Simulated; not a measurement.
**Run report: SiC₂₃, single-point calculation (part 1 of 2)**

SiC₂₃ (slab, 24 atoms in the cell), computed with DFT PBEsol, scalar-relativistic, plane waves, PAW, no spin polarisation.

The structure derives from a Materials Project entry. It belongs to a series of runs on one base structure; here: Si in place of C. Figures and captions count atoms from 1; the log counts them from 0 in places.

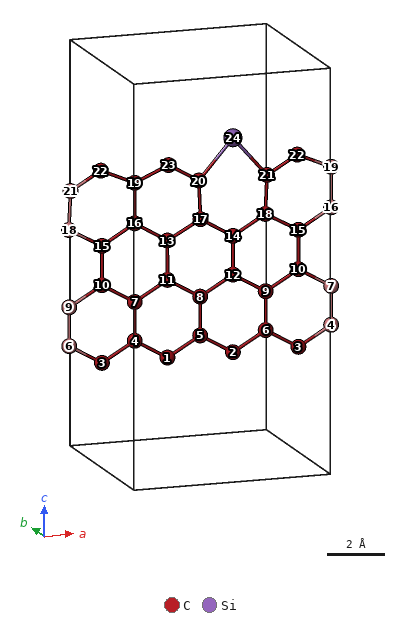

The structure (ball-and-stick view of the cell of the calculation, with the vacuum cut short, seen slightly off an axis; neighbours outside the cell are drawn fainter; atoms are numbered from 1 in the order of the input). Near neighbours in the crystal (not all of them lie inside the picture): C has 2 C at 1.31 to 1.42 Å; C has 3 C at 1.38 to 1.48 Å; C has 2 C at 1.31 to 1.42 Å and 1 Si at 1.94 Å; Si has 2 C at 1.94 Å.

### The input
```yaml
crystal:
  lattice:
    - [7.36851048, 0.0, 0.0]
    - [0.0, 8.52380336, 0.0]
    - [0.0, 0.0, 24.0903524755]
  atoms:
    - { symbol: C, position: [0.3333333333, 0.0, 0.3528383409] }
    - { symbol: C, position: [0.6666666667, 0.0, 0.3528383409] }
    - { symbol: C, position: [1.0, 0.0, 0.3528383409] }
    - { symbol: C, position: [0.1666666667, 0.0, 0.3822706748] }
    - { symbol: C, position: [0.5, 0.0, 0.3822706748] }
    - { symbol: C, position: [0.8333333333, 0.0, 0.3822706748] }
    - { symbol: C, position: [0.1666666667, 0.0, 0.4411353322] }
    - { symbol: C, position: [0.5, 0.0, 0.4411353322] }
    - { symbol: C, position: [0.8333333333, 0.0, 0.4411353322] }
    - { symbol: C, position: [0.0, 0.0, 0.4705676661] }
    - { symbol: C, position: [0.3333333333, 0.0, 0.4705676661] }
    - { symbol: C, position: [0.6666666667, 0.0, 0.4705676661] }
    - { symbol: C, position: [0.3331583003, 0.0, 0.5302828586] }
    - { symbol: C, position: [0.6666666667, 0.0, 0.5291883283] }
    - { symbol: C, position: [1.0001750331, 0.0, 0.5302828586] }
    - { symbol: C, position: [0.1666666667, 0.0, 0.560331542] }
    - { symbol: C, position: [0.5018662655, 0.0, 0.5584819823] }
    - { symbol: C, position: [0.8314670678, 0.0, 0.5584819823] }
    - { symbol: C, position: [0.1666666667, 0.0, 0.6218309632] }
    - { symbol: C, position: [0.4930724344, 0.0, 0.617344488] }
    - { symbol: C, position: [0.840260899, 0.0, 0.617344488] }
    - { symbol: C, position: [-0.0059230828, 0.0, 0.6445396098] }
    - { symbol: C, position: [0.3392564161, 0.0, 0.6445396098] }
    - { symbol: Si, position: [0.6666666667, 0.0, 0.6780039914] }
basis:
  ecutwfc: 600.0
  fft_grid_basis: typed
kpoints:
  mp_grid: { grid: [8, 7, 1] }
hamiltonian:
  xc: pbesol
  pseudopotentials: { kind: paw }
scf:
  occupations: { method: gaussian, width: 0.1 }
output:
  forces: true
  eigenvalues: true
  band_densities:
    - { e_range: [-2.0, -1.0] }
    - { e_range: [-1.0, -0.5] }
    - { e_range: [-0.5, -0.25] }
    - { e_range: [-0.25, 0.0] }
    - { e_range: [0.0, 0.25] }
    - { e_range: [0.25, 0.5] }
    - { e_range: [0.5, 1.0] }
    - { e_range: [1.0, 1.5] }
  band_residual_tolerance: 1.0e-05
  write_potential: true
  elf: true
  write_density: true
  volumetric_format: npy
efield:
  axis: 3
  dipole_correction: true
  ramp_width: 0.04
checkpoint:
  read: start.run
  write: ck
  compress: false
  write_wavefunctions: false
  write_every: 100000
```

Run on 4 threads of Arm Neoverse N1, 98 GiB of memory available, shared host.

Launch command:
```bash
dft run input.yaml --threads 4 --pin off --max-ram 8847MiB --backend cpu --events-out ev --progress --plain --runs-dir out
```

### Log
```
Engine: dft, aarch64-unknown-linux-gnu
Pseudopotentials: kind: paw
Pseudopotential: C, paw, valence charge 4, recommended cutoff 420 eV (normal), C.paw
Pseudopotential: Si, paw, valence charge 4, recommended cutoff 420 eV (normal), Si.paw
Functional definition: PBEsol
  exchange = pbesol_x
  correlation = pbesol_c
Crystal: 24 atoms, lattice volume = 1513.060 Å³
Basis set: ecut = 600 eV, 50391 PW (Γ), exchange–correlation on 120×144×400 points (8 copies of the dense FFT grid, shifted against one another)
Bands: 72, of which v1, the nominal top of the filled ones, is band 48 counted from 1 (47 counted from 0)
Symmetry: 4 space group operations
Space group: Pmm2 (ITA 25), of the structure as read, at distance tolerance 1.1e-4 Å
k-points: 20 of 56
Non-local potential: C, projectors of the file, l = 0: 2, l = 1: 2, l = 2: 1
Non-local potential: Si, projectors of the file, l = 0: 2, l = 1: 2, l = 2: 2
PAW form: soft (Blöchl's): semilocal exchange-correlation on the pseudo side does not see the compensation charge
PAW frozen core: C, regenerated for the run's functional, and the local potential with it (the file was generated under x = pbe(κ = 0.804, μ = 0.2195149727645171), c = pbe(β = 0.06672455060314922))
PAW frozen core: Si, regenerated for the run's functional, and the local potential with it (the file was generated under x = pbe(κ = 0.804, μ = 0.2195149727645171), c = pbe(β = 0.06672455060314922))
PAW one-centre angular grid: C, 110 points (default); XC on 64 Gauss nodes
PAW one-centre angular grid: Si, 110 points (default); XC on 64 Gauss nodes
Initial density: read from a saved state, or passed on in memory by an earlier SCF of this step, an earlier step, the calling program or the single point that the run made first
Stability of the state it starts from, as read at its close in the unpolarized treatment: not read negative (Ritz values of 1 − χ₀K, real part plus size of imaginary part, from 1.1 to 1.2, by its mixing steps under the symmetry group of the SCF that read it)
Initial wavefunctions: pseudopotential atomic-orbital guess
Functional: x = pbesol(κ = 0.804, μ = 0.12345679012345678), c = pbesol(β = 0.046)
iter 1 solved again at ethr=4.39e-5 eV; its pass at ethr=3.10e-3 eV (dr2=4.21e-2 eV) is discarded
SCF iter   1: F=—  HF=-6275.846362 eV  |F-HF|=—  |Δ(HF+E_count)|=         —  Δρ=1.00e-3  dr2=3.44e-2  ethr=4.39e-5  p=0.300 e·Å  D=3.59e-2 V/Å  ΔV_dip=-0.86 eV  dr2_dipole=3.56e-3  V_vac-E_F(+/−)=5.20/6.07 eV  ⟨swp⟩=8.2  Hψ=14237  notcnv=0  defer=6
efield: sawtooth ramp at fractional position 0.9800 (handed on by an earlier solve), width 0.0400; the density the first Hamiltonian is built on has a dipole p = 0.300 e·Å; the dipole correction subtracts the counter field D = 3.59e-2 V/Å, which shifts the + side's vacuum level by -0.86 eV against the − side's; the planar-averaged density in the ramp window peaks in size at 2.4e-8 e/Å³
preconditioner: auto → LDOS  [metal: Δε(μ)=0.058 eV  Ē_g=12.385 eV  σ=0.100 eV  W_gap=0.29  n_scr=120 (ndim 8)  ℏωp=9.4 eV  f_vac=0.774  D(μ)=14.68/eV (n_scr^D=62)  β→1.0]
SCF iter   2: F=—  HF=-6275.841334 eV  |F-HF|=—  |Δ(HF+E_count)|=   5.03e-3  Δρ=5.90e-4  dr2=1.31e-2  ethr=3.58e-5  p=0.311 e·Å  D=3.72e-2 V/Å  ΔV_dip=-0.90 eV  dr2_dipole=2.30e-3  V_vac-E_F(+/−)=5.18/6.08 eV  ⟨swp⟩=3.0  Hψ=2327  notcnv=0  defer=70
SCF iter   3: F=—  HF=-6275.840853 eV  |F-HF|=—  |Δ(HF+E_count)|=   4.81e-4  Δρ=4.20e-4  dr2=4.92e-3  ethr=1.37e-5  p=0.316 e·Å  D=3.77e-2 V/Å  ΔV_dip=-0.91 eV  dr2_dipole=2.93e-7  V_vac-E_F(+/−)=5.16/6.07 eV  ⟨swp⟩=2.5  Hψ=2085  notcnv=0  defer=82
SCF iter   4: F=—  HF=-6275.840498 eV  |F-HF|=—  |Δ(HF+E_count)|=   3.55e-4  Δρ=3.35e-4  dr2=3.41e-3  ethr=5.13e-6  p=0.314 e·Å  D=3.75e-2 V/Å  ΔV_dip=-0.90 eV  dr2_dipole=4.50e-4  V_vac-E_F(+/−)=5.17/6.07 eV  ⟨swp⟩=2.6  Hψ=1937  notcnv=0  defer=82
SCF iter   5: F=—  HF=-6275.840270 eV  |F-HF|=—  |Δ(HF+E_count)|=   2.28e-4  Δρ=2.27e-4  dr2=1.51e-3  ethr=3.55e-6  p=0.317 e·Å  D=3.79e-2 V/Å  ΔV_dip=-0.91 eV  dr2_dipole=1.08e-4  V_vac-E_F(+/−)=5.16/6.07 eV  ⟨swp⟩=2.6  Hψ=1810  notcnv=0  defer=82
SCF iter   6: F=—  HF=-6275.840069 eV  |F-HF|=—  |Δ(HF+E_count)|=   2.01e-4  Δρ=8.16e-5  dr2=1.45e-4  ethr=1.58e-6  p=0.317 e·Å  D=3.79e-2 V/Å  ΔV_dip=-0.91 eV  dr2_dipole=3.22e-6  V_vac-E_F(+/−)=5.16/6.08 eV  ⟨swp⟩=2.2  Hψ=1683  notcnv=0  defer=82
SCF iter   7: F=—  HF=-6275.840066 eV  |F-HF|=—  |Δ(HF+E_count)|=   3.58e-6  Δρ=2.26e-5  dr2=1.13e-5  ethr=1.51e-7  p=0.318 e·Å  D=3.81e-2 V/Å  ΔV_dip=-0.92 eV  dr2_dipole=6.11e-8  V_vac-E_F(+/−)=5.16/6.08 eV  ⟨swp⟩=2.0  Hψ=1832  notcnv=0  defer=82
SCF iter   8: F=—  HF=-6275.840067 eV  |F-HF|=—  |Δ(HF+E_count)|=   1.05e-6  Δρ=8.18e-6  dr2=1.87e-6  ethr=1.18e-8  p=0.319 e·Å  D=3.81e-2 V/Å  ΔV_dip=-0.92 eV  dr2_dipole=2.86e-8  V_vac-E_F(+/−)=5.16/6.08 eV  ⟨swp⟩=2.0  Hψ=1943  notcnv=0  defer=82
SCF iter   9: F=—  HF=-6275.840068 eV  |F-HF|=—  |Δ(HF+E_count)|=   1.33e-6  Δρ=5.06e-6  dr2=7.16e-7  ethr=1.95e-9  p=0.319 e·Å  D=3.82e-2 V/Å  ΔV_dip=-0.92 eV  dr2_dipole=6.09e-10  V_vac-E_F(+/−)=5.16/6.08 eV  ⟨swp⟩=2.4  Hψ=2097  notcnv=0  defer=82
SCF iter  10: F=—  HF=-6275.840068 eV  |F-HF|=—  |Δ(HF+E_count)|=   3.75e-7  Δρ=2.50e-6  dr2=1.32e-7  ethr=7.46e-10  p=0.319 e·Å  D=3.82e-2 V/Å  ΔV_dip=-0.92 eV  dr2_dipole=8.67e-9  V_vac-E_F(+/−)=5.16/6.08 eV  ⟨swp⟩=2.0  Hψ=1706  notcnv=0  defer=82
SCF iter  11: F=-6275.840069 eV  HF=-6275.840068 eV  |F-HF|=8.01e-8  |Δ(HF+E_count)|=   1.44e-7  Δρ=1.14e-6  dr2=2.59e-8  ethr=1.04e-10  p=0.319 e·Å  D=3.82e-2 V/Å  ΔV_dip=-0.92 eV  dr2_dipole=1.89e-12  V_vac-E_F(+/−)=5.16/6.08 eV  ⟨swp⟩=37.4  Hψ=17004  notcnv=0
SCF 1 converged in 11 iterations: F = -6275.840069 eV  dr2 = 2.59e-8
  greatest PAW one-centre occupation: 0.739 electrons in one spin orbital (limit 2), on the Si atom at site 23 (counted from 0), in its partial waves of l = 0
```

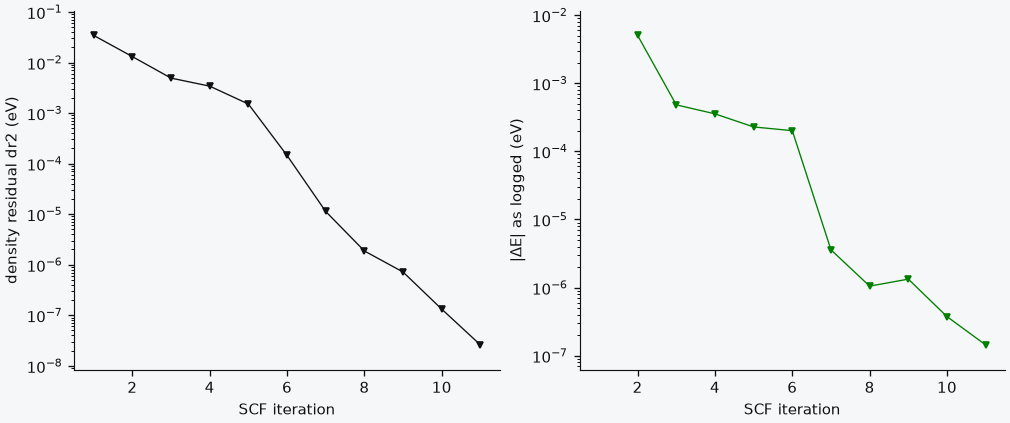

Convergence of the self-consistent field: density residual dr2 and size of the energy change against the SCF iteration. The residual falls at every step.

```
WARN: The output density's exchange-correlation potential varies sharply where the density is thin. Do not read a vacuum level from v_tot or v_xc, or from such a field of the output density. On a cell that repeats whose density bears no net charge and no dipole along the vacuum's axis use v_es (v_loc + v_h of the components); under efield.dipole_correction with no amplitude use v_es + v_field, which holds any external_charges[].barrier, or the levels of the report's work_function block, which leave it out; under a non-zero efield.amplitude the vacuum is tilted and has no level; on a cell that repeats and bears such a dipole with no correction it is tilted too, and efield.dipole_correction with no amplitude gives each side of its ramp a level where efield: is served; in a cell that repeats whose density bears a net charge (total_charge, or a fill off its count) it is curved and has none; of a slab under crystal.periodic whose density bears no net charge use v_es, which has a level on each side, short of where the two are joined; of another it falls or rises all the way out and has none; of a slab beside external_charges read slab_vacuum_level instead, which it has where they leave it neutral. The grid or the basis barely resolves most such structure, and the values can differ between equally converged runs; as a rule a tighter scf.convergence.dr2_threshold does not remove it. Where the density itself ripples (under the LDA too) a higher basis.ecutwfc lessens it. The files hold the spikes' plane waves up to the density's cutoff. Files: v_tot_of_output_density and the like, and their columns of v_z.tsv (output.write_potential); v_xc_of_output_density and the like, and their columns of v_comp_z.tsv (output.write_potential_components). Measured: with its Gaussian average of σ = 0.25 Å subtracted twice, the exchange-correlation potential is over 0.1 eV at 9828 of the grid points where the equally averaged density (valence and model cores) is under 1e-3 e/Å³, and 1.60 eV at the most among them, at an averaged density of 2.4e-5 e/Å³. The input density's (outcome.potential() and, of a run that writes arrays, v_tot and v_xc) is over 0.1 eV, so measured, at 11077 points of its own thin density, 1.61 eV at the most. See output.write_potential in the manual, Limitations
SCF converged after 11 iterations
Free energy (F): -6275.840069 eV
Harris-Foulkes:  -6275.840068 eV  (|F-HF|=8.01e-8)
Internal energy: -6275.767735 eV  (E = F + TS)
E sigma→0 (E₀):  -6275.803902 eV
Entropy (-TS):   -0.072333 eV (-3.014 meV/atom)
Fermi energy:    -3.668871 eV
Dipole field:    D = 0.038202 V/Å  (p = 0.319430 e·Å, saw-weighted, corrected)
Work function:   Φ+ = 5.1598 eV   Φ− = 6.0801 eV
Levels:          The Fermi level and band energies are counted from a zero that moves with the ramp; work functions are not
--- Per-component energies (eV) ---
  E_band       = -1136.823254
  E_kinetic    = 2098.705189
  E_local      = -34436.528751  (includes V_loc(G=0)·N_el)
  E_nonlocal   = 661.875657
  E_hartree    = 16042.781808
  E_xc         = -1135.726189
  E_vxc        = -1388.641062  (∫ρ·V_xc dr)
  E_paw        = -2691.270105  (= ΣΔE_a)
  E_vpaw       = -157.702902  (= ΣTr[D̂ρ^β])
  E_aug_tail   = 0.000034  (compensation charges beyond the density's cutoff)
  E_efield     = 0.006101  (sawtooth field / dipole correction)
  E_vefield    = -0.102240  (∫n·V_field dr)
  E_ewald      = 13183.871649
  E_core_change = 0.516872  (= ΣΔE_core)
  E_smearing   = -0.072333  (= −TS)
  E_closure    = 0.000000  (closes the sum)
  Σ components = -6275.840069   (vs F -6275.840069, Δ=0.00e0)
```

Run time: the run behind this (24 atoms in its input) took 6 min of wall time on 4 threads of Arm Neoverse N1. The machine was shared, and the program was a development build.
